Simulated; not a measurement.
Run report: PtS₂, single-point calculation

System: PtS₂ (P-3m1, 3 atoms in the cell).
Method: DFT, PBE, dispersion d3bjatm, plane waves, PAW, no spin polarisation.

The structure derives from an entry of the Crystallography Open Database.

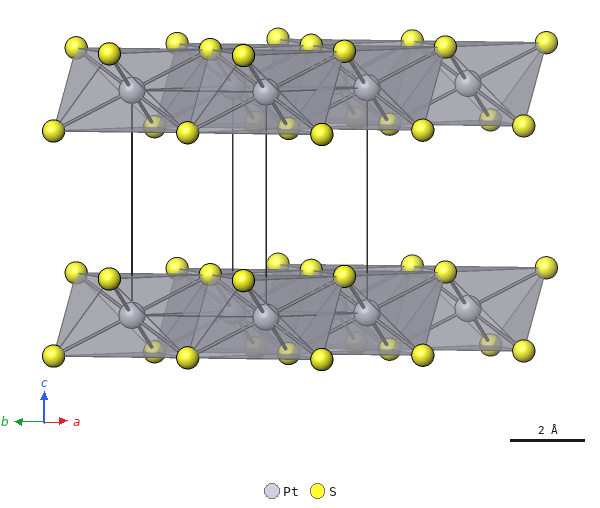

**Figure 1.** The input geometry (polyhedral view of the cell of the calculation, repeated 2 × 1 × 1, seen at an oblique angle; polyhedra are completed across the faces of the cell).

### Input
```yaml
crystal:
  lattice:
    - [3.827, 0.0, 0.0]
    - [-1.9135, 3.3142792203, 0.0]
    - [0.0, 0.0, 6.1718]
  atoms:
    - { symbol: Pt, position: [0.0, 0.0, 0.0] }
    - { symbol: S, position: [0.3333333333, 0.6666666667, 0.1771486821] }
    - { symbol: S, position: [0.6666666667, 0.3333333333, 0.8228513179] }
kpoints:
  mp_grid: { grid: [3, 3, 1] }
hamiltonian:
  xc: pbe
  pseudopotentials: { kind: paw }
  dispersion: d3bjatm
scf:
  occupations: { method: gaussian, width: 0.05 }
output:
  forces: true
  eigenvalues: true
  stress: true
```

Machine: 1 thread of Arm Neoverse N1, 98 GiB of memory available, shared host.

Command:
```bash
dft run input.yaml --threads 1 --pin off --max-ram 2048MiB --backend cpu --events-out ev --progress --plain --runs-dir out
```

### Log
```
Engine: dft, aarch64-unknown-linux-gnu
Pseudopotentials: kind: paw
Pseudopotential: Pt, paw, valence charge 18, recommended cutoff 420 eV (normal), Pt.paw
Pseudopotential: S, paw, valence charge 6, recommended cutoff 420 eV (normal), S.paw
Functional definition: PBE
  parameter kappa = 0.804
  parameter beta = 0.06672455060314922
  exchange = pbe_x(kappa = kappa, mu = beta*pi^2/3)
  correlation = pbe_c(beta = beta)
Crystal: 3 atoms, lattice volume = 78.282 Å³
Basis set: ecut = 420 eV, 1545 PW (Γ), exchange–correlation on 54×54×90 points (8 copies of the dense FFT grid, shifted against one another)
Bands: 19, of which v1, the nominal top of the filled ones, is band 15 counted from 1 (14 counted from 0)
Symmetry: 12 space group operations
Space group: P-3m1 (ITA 164), of the structure as read, at distance tolerance 4.3e-5 Å
k-points: 3 of 9
Non-local potential: Pt, projectors of the file, l = 0: 3, l = 1: 2, l = 2: 2, l = 3: 1
Non-local potential: S, projectors of the file, l = 0: 2, l = 1: 2, l = 2: 2
PAW form: soft (Blöchl's): semilocal exchange-correlation on the pseudo side does not see the compensation charge
PAW one-centre angular grid: Pt, 590 points (default); XC on 64 Gauss nodes
PAW one-centre angular grid: S, 110 points (default); XC on 64 Gauss nodes
Initial density: superposition of atomic densities (neutral atoms: chi_scale 0, normalization atom), corrected by the library's trained network
Initial wavefunctions: pseudopotential atomic-orbital guess
Functional: x = pbe(κ = 0.804, μ = 0.2195149727645171), c = pbe(β = 0.06672455060314922)
SCF iter   1: F=—  HF=-14328.833891 eV  |F-HF|=—  |Δ(HF+E_count)|=         —  Δρ=4.58e-3  dr2=1.70e-2  ethr=1.77e-3  ⟨swp⟩=6.7  Hψ=298  notcnv=0
preconditioner: auto → Resta (q_TF=auto, 2.325 Å⁻¹)  ε∞=6.0  [insulator: Δε(μ)=1.751 eV  Ē_g=8.792 eV  σ=0.050 eV  W_gap=1.00  n_scr=22 (ndim 8)  ℏωp=19.7 eV  f_vac=0.234  D(μ)=0.00/eV (n_scr^D=0)  ε∞_Penn≈6.0]
SCF iter   2: F=—  HF=-14328.832568 eV  |F-HF|=—  |Δ(HF+E_count)|=   1.32e-3  Δρ=2.17e-3  dr2=3.59e-3  ethr=5.68e-5  ⟨swp⟩=2.3  Hψ=119  notcnv=0
SCF iter   3: F=—  HF=-14328.832152 eV  |F-HF|=—  |Δ(HF+E_count)|=   4.16e-4  Δρ=1.08e-3  dr2=1.51e-3  ethr=1.20e-5  ⟨swp⟩=2.3  Hψ=89  notcnv=0
SCF iter   4: F=—  HF=-14328.831977 eV  |F-HF|=—  |Δ(HF+E_count)|=   1.75e-4  Δρ=2.79e-4  dr2=1.22e-4  ethr=5.04e-6  ⟨swp⟩=2.7  Hψ=83  notcnv=0
SCF iter   5: F=—  HF=-14328.831994 eV  |F-HF|=—  |Δ(HF+E_count)|=   1.70e-5  Δρ=7.76e-5  dr2=1.23e-5  ethr=4.08e-7  ⟨swp⟩=2.3  Hψ=85  notcnv=0
SCF iter   6: F=—  HF=-14328.832021 eV  |F-HF|=—  |Δ(HF+E_count)|=   2.69e-5  Δρ=2.31e-5  dr2=4.91e-7  ethr=4.10e-8  ⟨swp⟩=2.0  Hψ=81  notcnv=0
SCF iter   7: F=-14328.832022 eV  HF=-14328.832022 eV  |F-HF|=1.07e-7  |Δ(HF+E_count)|=   1.37e-6  Δρ=4.85e-6  dr2=2.40e-8  ethr=3.33e-10  ⟨swp⟩=7.3  Hψ=270  notcnv=0
SCF 1 converged in 7 iterations: F = -14328.832022 eV  dr2 = 2.40e-8
  greatest PAW one-centre occupation: 1.000 electrons in one spin orbital (limit 2), on the Pt atom at site 0 (counted from 0), in its partial waves of l = 0
```

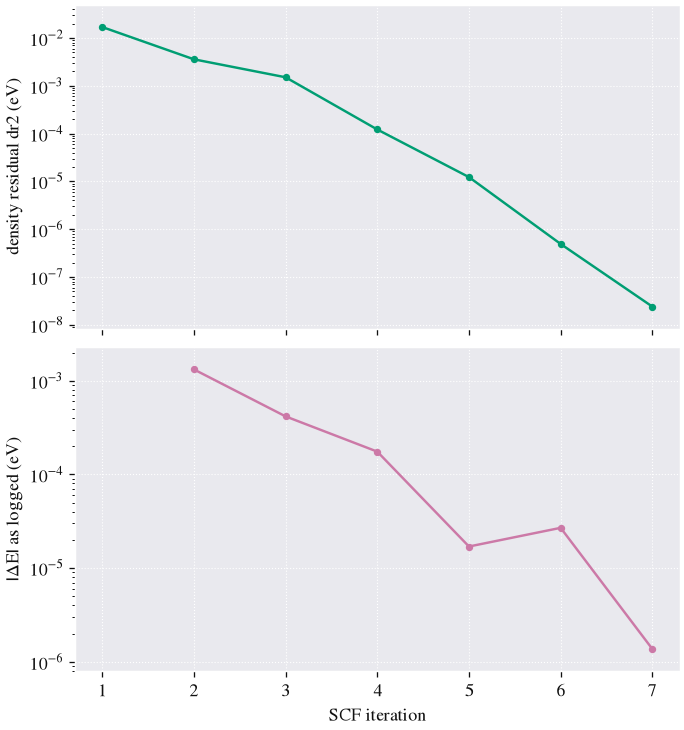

**Figure 2.** Convergence of the self-consistent field: density residual dr2 and size of the energy change against the SCF iteration. The residual falls at every step.

```
SCF converged after 7 iterations
Free energy (F): -14328.832022 eV
Harris-Foulkes:  -14328.832022 eV  (|F-HF|=1.07e-7)
Internal energy: -14328.832022 eV  (E = F + TS)
E sigma→0 (E₀):  -14328.832022 eV
Fermi energy:    5.914695 eV
--- Per-component energies (eV) ---
  E_band       = -455.640983
  E_kinetic    = 842.884094
  E_local      = -4166.446572  (includes V_loc(G=0)·N_el)
  E_nonlocal   = 255.301871
  E_hartree    = 1691.641926
  E_xc         = -452.884902
  E_vxc        = -473.522639  (∫ρ·V_xc dr)
  E_paw        = -10653.480283  (= ΣΔE_a)
  E_vpaw       = -297.139505  (= ΣTr[D̂ρ^β])
  E_aug_tail   = 0.000209  (compensation charges beyond the density's cutoff)
  E_ewald      = -1845.018412
  E_disp       = -0.829952  (pairwise vdW)
  E_smearing   = -0.000000  (= −TS)
  E_closure    = 0.000000  (closes the sum)
  Σ components = -14328.832022   (vs F -14328.832022, Δ=0.00e0)
--- Forces (eV/Å), atoms counted from 1 ---
  atom   1  Pt     0.00000000    -0.00000000     0.00000000
  atom   2  S      0.00000000    -0.00000000     0.12487322
  atom   3  S      0.00000000     0.00000000    -0.12487322
  max |Σ_I F_I| component: 5.24e-31 eV/Å
--- Stress (GPa, compression-positive) ---
      -12.241914       0.000000       0.000000
       -0.000000     -12.241914      -0.000000
        0.000000      -0.000000      -1.163642
  P = ⅓ Tr σ = -8.5492 GPa (-85.492 kbar)
--- Band table (eV) ---
  k-point 0: bands = ["-93.1959", "-47.4835", "-47.4835", "-47.1398", "-8.5099", "-6.0751", "-0.2631", "-0.2631", "0.7056", "2.6012", "2.6012", "4.6020", "4.6065", "4.6065", "4.9718", "7.9815", "7.9815", "9.9613", "11.0838"]
  k-point 1: bands = ["-93.1958", "-47.4894", "-47.4850", "-47.1391", "-7.5662", "-6.5400", "-0.0129", "0.4107", "0.9529", "1.8770", "2.2136", "3.1556", "3.8712", "4.0879", "5.0303", "6.7991", "7.7915", "10.6752", "12.3526"]
  k-point 2: bands = ["-93.1958", "-47.4891", "-47.4891", "-47.1387", "-6.8360", "-6.8360", "-0.1456", "0.5590", "0.5590", "2.0038", "2.0038", "2.9201", "3.5627", "4.3385", "4.3385", "6.9798", "6.9798", "11.5721", "13.3555"]
```

### Summary

| quantity | value |
| --- | --- |
| outcome | converged |
| space group (tolerance 0.01 Å) | P-3m1 (164) |
| electrons treated | 30 |
| free energy | −14328.8320 eV |
| Fermi energy | 5.915 eV |
| gap on the k-point mesh | 1.77 eV |
| pressure | −8.55 GPa |
| largest force (length of the vector) | 0.125 eV/Å |
| wall time | 1.4 s |
| peak memory | 0.28 GiB |

### Remarks

Settings chosen away from the usual ones: hamiltonian.dispersion set to d3bjatm; kpoints.mp_grid.grid set to [3, 3, 1] (from [9, 9, 4]); basis.ecutwfc removed. These settings are looser than, or depart from, a standard set-up, so the numbers are not reference values for this system. Spin–orbit coupling is left out, which matters for Pt.
